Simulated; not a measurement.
# B6As5 wurtzite ring sphere (B6As5H18−): a spread of methods and bases

Aim: run B6As5 wurtzite ring sphere (B6As5H18−) under a spread of inputs, and see what each costs and gives.

Program: an electronic-structure code, Gaussian basis. Level of theory: the settings change from run to run. These are calculated values, not measurements.

## (1) The geometry

The structure was relaxed beforehand with PBE-D4/def2-SVP.

29 atoms, charge -1, spin multiplicity 1.

Atoms are counted from 1 here; the program's logs count them from 0.

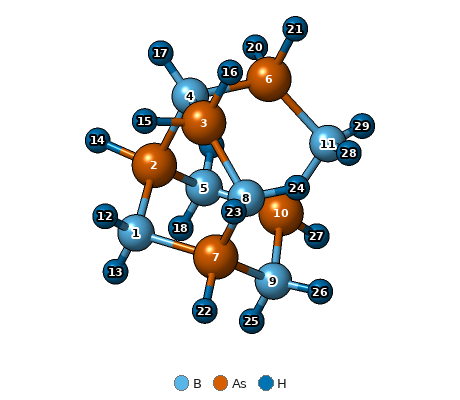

The geometry (colours as in the key); atoms are numbered from 1 in the order of the file.

## (2) revPBE0/def2-SVP

Options: a grid of angular degree 47, relativity set to none, high accuracy.

in.yaml

```yaml
crystal:
  periodic: [false, false, false]
  atoms:
    - {symbol: B, position_ang: [0.139562, -1.928648, -1.679691]}
    - {symbol: As, position_ang: [-1.476113, -0.852860, -0.955061]}
    - {symbol: As, position_ang: [0.192067, -1.817882, 1.787388]}
    - {symbol: B, position_ang: [-1.528991, -0.883382, 1.140008]}
    - {symbol: B, position_ang: [-1.601387, 1.084263, -1.679386]}
    - {symbol: As, position_ang: [-1.480710, 1.074249, 1.787247]}
    - {symbol: As, position_ang: [1.786991, -0.896890, -0.945902]}
    - {symbol: B, position_ang: [2.042154, -1.235851, 1.093433]}
    - {symbol: B, position_ang: [1.875348, 1.084183, -1.538932]}
    - {symbol: As, position_ang: [0.114920, 1.996353, -0.944998]}
    - {symbol: B, position_ang: [-0.050615, 2.385008, 1.094846]}
    - {symbol: H, position_ang: [0.117936, -3.074743, -1.228915]}
    - {symbol: H, position_ang: [0.112573, -1.862147, -2.905127]}
    - {symbol: H, position_ang: [-2.760856, -1.595215, -1.335448]}
    - {symbol: H, position_ang: [-0.058919, -3.304737, 1.565917]}
    - {symbol: H, position_ang: [0.157117, -1.837297, 3.320720]}
    - {symbol: H, position_ang: [-2.508842, -1.450386, 1.600985]}
    - {symbol: H, position_ang: [-1.556751, 1.028076, -2.904820]}
    - {symbol: H, position_ang: [-2.605384, 1.637626, -1.228846]}
    - {symbol: H, position_ang: [-2.893813, 1.599520, 1.563660]}
    - {symbol: H, position_ang: [-1.517023, 1.053877, 3.320535]}
    - {symbol: H, position_ang: [3.001304, -1.573700, -1.584719]}
    - {symbol: H, position_ang: [2.815206, -2.162620, 1.316381]}
    - {symbol: H, position_ang: [2.309100, -0.200259, 1.689677]}
    - {symbol: H, position_ang: [1.891617, 1.093975, -2.769196]}
    - {symbol: H, position_ang: [2.834395, 1.638209, -1.006680]}
    - {symbol: H, position_ang: [0.134395, 3.386887, -1.582762]}
    - {symbol: H, position_ang: [0.979463, 2.096106, 1.690419]}
    - {symbol: H, position_ang: [-0.464724, 3.518285, 1.319236]}
basis:
  gaussian: {orbitals: def2-SVP, final_grid: {core_spheres: 20, valence_spheres: 16, degree: 47}}
total_charge: -1
hamiltonian: {xc: {name: revPBE0}, pseudopotentials: {relativity: none}}
accuracy: high
scf: {omitted_lower_state_checks: [starts]}
output: {forces: true}
```

Started as:

```sh
> dft run in.yaml --threads 2 --pin off --events-out ev --progress --plain --max-ram 32768MiB --backend cuda --devices 0, --max-vram 18GiB
```

The program printed:

```text
Functional definition: revPBE0
  name "revPBE0"
  cite "Zhang & Yang, Phys. Rev. Lett. 80, 890 (1998) doi:10.1103/PhysRevLett.80.890"
  cite "Adamo & Barone, J. Chem. Phys. 110, 6158 (1999) doi:10.1063/1.478522"
  cite "Perdew, Burke & Ernzerhof, Phys. Rev. Lett. 77, 3865 (1996) doi:10.1103/PhysRevLett.77.3865"
  parameter a = 0.25
  parameter kappa = 1.245
  parameter beta = 0.06672455060314922
  exchange = (1 - a)*pbe_x(kappa = kappa, mu = beta*pi^2/3) + a*exact_x
  correlation = pbe_c(beta = beta)
these checks for a lower state are left out or cut short: starts
7665 factors; integrals over basis functions are off by at most 4.4e-8 eV
mean field evaluation 1: about -308491.6074 eV, gradient 5.6e1 eV
mean field evaluation 2: about -308492.5679 eV, gradient 5.7e1 eV
mean field evaluation 4: about -308499.9659 eV, gradient 2.8e0 eV
mean field evaluation 8: about -308500.3975 eV, gradient 2.8e-1 eV
mean field evaluation 16: about -308500.3977 eV, gradient 1.2e-4 eV
mean field -308500.39772337 eV, -11337.1805072539 hartree, gradient 8.8e-8 eV, S^2 0.000000; 0 other end points of the search recorded, 0 dependent functions left out
the calculation of the forces begins
reference -308500.39772926 eV, -11337.1805074703 hartree; 107, 107 occupied and 227, 227 virtual orbitals, 7665 factors
Total energy: -308500.39772926 eV, -11337.1805074703 hartree
Atom 0 at     0.139562    -1.928648    -1.679691 Å, force     0.007068    -0.120497    -0.108355 eV/Å
Atom 1 at    -1.476113    -0.852860    -0.955061 Å, force    -0.287290    -0.166008    -0.056941 eV/Å
Atom 2 at     0.192067    -1.817882     1.787388 Å, force    -0.088097    -0.324901     0.309726 eV/Å
Atom 3 at    -1.528991    -0.883382     1.140008 Å, force    -0.063846    -0.038297     0.024490 eV/Å
Atom 4 at    -1.601387     1.084263    -1.679386 Å, force    -0.100946     0.066564    -0.108421 eV/Å
Atom 5 at    -1.480710     1.074249     1.787247 Å, force    -0.325203     0.087093     0.310173 eV/Å
Atom 6 at     1.786991    -0.896890    -0.945902 Å, force     0.263840    -0.158999    -0.117636 eV/Å
Atom 7 at     2.042154    -1.235851     1.093433 Å, force     0.152172    -0.002023     0.081831 eV/Å
Atom 8 at     1.875348     1.084183    -1.538932 Å, force     0.138119     0.079684    -0.101852 eV/Å
Atom 9 at     0.114920     1.996353    -0.944998 Å, force    -0.006117     0.308370    -0.116538 eV/Å
Atom 10 at    -0.050615     2.385008     1.094846 Å, force     0.074813     0.132415     0.080591 eV/Å
Atom 11 at     0.117936    -3.074743    -1.228915 Å, force     0.001888     0.139427    -0.065872 eV/Å
Atom 12 at     0.112573    -1.862147    -2.905127 Å, force     0.005526    -0.018665     0.150603 eV/Å
Atom 13 at    -2.760856    -1.595215    -1.335448 Å, force     0.207150     0.119756     0.060933 eV/Å
Atom 14 at    -0.058919    -3.304737     1.565917 Å, force     0.048463     0.229058     0.028333 eV/Å
Atom 15 at     0.157117    -1.837297     3.320720 Å, force     0.018683     0.012051    -0.245687 eV/Å
Atom 16 at    -2.508842    -1.450386     1.600985 Å, force     0.112889     0.065593    -0.061431 eV/Å
Atom 17 at    -1.556751     1.028076    -2.904820 Å, force    -0.013680     0.013861     0.150585 eV/Å
Atom 18 at    -2.605384     1.637626    -1.228846 Å, force     0.121854    -0.068014    -0.065933 eV/Å
Atom 19 at    -2.893813     1.599520     1.563660 Å, force     0.222644    -0.072341     0.028835 eV/Å
Atom 20 at    -1.517023     1.053877     3.320535 Å, force     0.020050     0.010095    -0.245580 eV/Å
Atom 21 at     3.001304    -1.573700    -1.584719 Å, force    -0.186804     0.102755     0.101151 eV/Å
Atom 22 at     2.815206    -2.162620     1.316381 Å, force    -0.091904     0.104033    -0.039728 eV/Å
Atom 23 at     2.309100    -0.200259     1.689677 Å, force    -0.019477    -0.143553    -0.068941 eV/Å
Atom 24 at     1.891617     1.093975    -2.769196 Å, force     0.007130     0.004016     0.152159 eV/Å
Atom 25 at     2.834395     1.638209    -1.006680 Å, force    -0.124001    -0.071632    -0.069008 eV/Å
Atom 26 at     0.134395     3.386887    -1.582762 Å, force    -0.004076    -0.213265     0.100800 eV/Å
Atom 27 at     0.979463     2.096106     1.690419 Å, force    -0.134020     0.055129    -0.068338 eV/Å
Atom 28 at    -0.464724     3.518285     1.319236 Å, force     0.043172    -0.131707    -0.039949 eV/Å
Dipole moment:    -0.722638    -0.416788     1.042568 e Å
Checks for a lower state left out: starts
```

Run time: 21 s. Hardware: 1 × H100 (card shared with other runs) with 2 threads of AMD EPYC 7R13, shared host; peak host memory 2.4 GiB.

Largest force 0.458 eV/Å.

## (3) HF/def2-SVPD

Options: atoms shaken by 0.08 Å, density fitting with def2-universal-jkfit, the search for lower states set to full.

in.yaml

```yaml
crystal:
  periodic: [false, false, false]
  atoms:
    - {symbol: B, position_ang: [0.046779, -1.924219, -1.714189]}
    - {symbol: As, position_ang: [-1.302014, -0.893819, -0.901301]}
    - {symbol: As, position_ang: [0.231762, -1.703279, 1.892459]}
    - {symbol: B, position_ang: [-1.474413, -0.820958, 1.078125]}
    - {symbol: B, position_ang: [-1.610968, 1.206466, -1.676905]}
    - {symbol: As, position_ang: [-1.347768, 1.053899, 1.819888]}
    - {symbol: As, position_ang: [1.876587, -0.751997, -0.950202]}
    - {symbol: B, position_ang: [2.055004, -1.299963, 1.232413]}
    - {symbol: B, position_ang: [1.850983, 1.152987, -1.556501]}
    - {symbol: As, position_ang: [0.150415, 1.993567, -0.977254]}
    - {symbol: B, position_ang: [-0.062329, 2.296884, 1.142016]}
    - {symbol: H, position_ang: [0.211332, -3.066282, -1.123597]}
    - {symbol: H, position_ang: [0.025236, -1.827164, -2.884848]}
    - {symbol: H, position_ang: [-2.848449, -1.689316, -1.424843]}
    - {symbol: H, position_ang: [0.027679, -3.372329, 1.679188]}
    - {symbol: H, position_ang: [0.168043, -1.926684, 3.243158]}
    - {symbol: H, position_ang: [-2.489270, -1.368478, 1.444348]}
    - {symbol: H, position_ang: [-1.479157, 0.977533, -3.048918]}
    - {symbol: H, position_ang: [-2.693966, 1.579497, -1.200496]}
    - {symbol: H, position_ang: [-2.891190, 1.559772, 1.525418]}
    - {symbol: H, position_ang: [-1.556351, 1.104654, 3.333338]}
    - {symbol: H, position_ang: [2.999317, -1.644527, -1.777947]}
    - {symbol: H, position_ang: [2.878663, -2.245113, 1.206872]}
    - {symbol: H, position_ang: [2.312998, -0.135300, 1.626133]}
    - {symbol: H, position_ang: [1.890934, 1.142887, -2.883246]}
    - {symbol: H, position_ang: [2.740415, 1.422151, -1.057397]}
    - {symbol: H, position_ang: [0.175092, 3.445489, -1.636805]}
    - {symbol: H, position_ang: [1.060773, 2.109381, 1.705719]}
    - {symbol: H, position_ang: [-0.488185, 3.460838, 1.377742]}
basis:
  gaussian: {orbitals: def2-SVPD, fitting: {mean_field: def2-universal-jkfit}}
total_charge: -1
hamiltonian: {xc: {name: HF}}
scf: {lower_state_search: full}
output: {forces: true}
```

Same command.

The program printed:

```text
Functional definition: HF
  name "HF"
  cite "Fock, Z. Phys. 61, 126 (1930) doi:10.1007/BF01340294"
  parent pbe
  exchange = exact_x
  correlation = 0
2104 factors; integrals over basis functions are off by at most 3.9e-1 eV
mean field evaluation 1: about -308243.6224 eV, gradient 4.0e1 eV
mean field evaluation 2: about -308249.1898 eV, gradient 2.0e1 eV
mean field evaluation 4: about -308250.4116 eV, gradient 1.5e0 eV
mean field evaluation 8: about -308250.4251 eV, gradient 2.5e-5 eV
mean field -308250.42506491 eV, -11327.9941814929 hartree, gradient 2.5e-5 eV, S^2 0.000000; 0 other end points of the search recorded, 0 dependent functions left out
the calculation of the forces begins
reference -308250.42506491 eV, -11327.9941814929 hartree; 107, 107 occupied and 347, 347 virtual orbitals, 2104 factors
Total energy: -308250.42506491 eV, -11327.9941814929 hartree
Atom 0 at     0.046779    -1.924219    -1.714189 Å, force     3.927205    -2.058180     1.189004 eV/Å
Atom 1 at    -1.302014    -0.893819    -0.901301 Å, force    -6.055334     1.460967    -2.019811 eV/Å
Atom 2 at     0.231762    -1.703279     1.892459 Å, force    -1.117582    -4.440198    -3.514076 eV/Å
Atom 3 at    -1.474413    -0.820958     1.078125 Å, force     0.277957    -1.024361     1.746741 eV/Å
Atom 4 at    -1.610968     1.206466    -1.676905 Å, force     0.313523    -2.412644    -2.363784 eV/Å
Atom 5 at    -1.347768     1.053899     1.819888 Å, force    -5.128182     0.197918     0.767530 eV/Å
Atom 6 at     1.876587    -0.751997    -0.950202 Å, force    -0.634816    -4.655678    -0.872938 eV/Å
Atom 7 at     2.055004    -1.299963     1.232413 Å, force     2.061176     1.792871    -2.111425 eV/Å
Atom 8 at     1.850983     1.152987    -1.556501 Å, force    -2.586803    -1.895749    -4.670820 eV/Å
Atom 9 at     0.150415     1.993567    -0.977254 Å, force    -1.240040     3.058752     0.386411 eV/Å
Atom 10 at    -0.062329     2.296884     1.142016 Å, force     2.743548     2.776158    -0.549219 eV/Å
Atom 11 at     0.211332    -3.066282    -1.123597 Å, force    -0.335825     1.138558    -1.068772 eV/Å
Atom 12 at     0.025236    -1.827164    -2.884848 Å, force    -0.042147    -0.219488    -0.772628 eV/Å
Atom 13 at    -2.848449    -1.689316    -1.424843 Å, force     2.442482     1.314516     1.123370 eV/Å
Atom 14 at     0.027679    -3.372329     1.679188 Å, force     0.200829     2.528405    -0.017260 eV/Å
Atom 15 at     0.168043    -1.926684     3.243158 Å, force    -0.112143     0.199571     3.797196 eV/Å
Atom 16 at    -2.489270    -1.368478     1.444348 Å, force     0.302337     0.069622     0.245243 eV/Å
Atom 17 at    -1.479157     0.977533    -3.048918 Å, force    -0.570604     0.737046     2.619654 eV/Å
Atom 18 at    -2.693966     1.579497    -1.200496 Å, force     0.819095     0.097229    -0.416459 eV/Å
Atom 19 at    -2.891190     1.559772     1.525418 Å, force     2.180582    -0.414148     0.291252 eV/Å
Atom 20 at    -1.556351     1.104654     3.333338 Å, force     0.492509    -0.260440    -0.465135 eV/Å
Atom 21 at     2.999317    -1.644527    -1.777947 Å, force    -1.234563     1.485046     1.284774 eV/Å
Atom 22 at     2.878663    -2.245113     1.206872 Å, force    -0.702719     0.854083     0.657290 eV/Å
Atom 23 at     2.312998    -0.135300     1.626133 Å, force     0.348049    -1.224357     0.431487 eV/Å
Atom 24 at     1.890934     1.142887    -2.883246 Å, force     0.001707     0.108483     1.910181 eV/Å
Atom 25 at     2.740415     1.422151    -1.057397 Å, force     4.332338     2.808358     2.223512 eV/Å
Atom 26 at     0.175092     3.445489    -1.636805 Å, force     0.089520    -1.209079     0.869763 eV/Å
Atom 27 at     1.060773     2.109381     1.705719 Å, force    -1.097949     0.073217    -0.462492 eV/Å
Atom 28 at    -0.488185     3.460838     1.377742 Å, force     0.325850    -0.886478    -0.238590 eV/Å
Dipole moment:    -0.497910    -0.157308     1.458198 e Å
```

It took 7.5 s on 1 × H100 (card shared with other runs) with 2 threads of AMD EPYC 7R13, shared host; peak host memory 1.1 GiB.

Largest force 6.548 eV/Å.

(Part 1 of 2 ends here.)
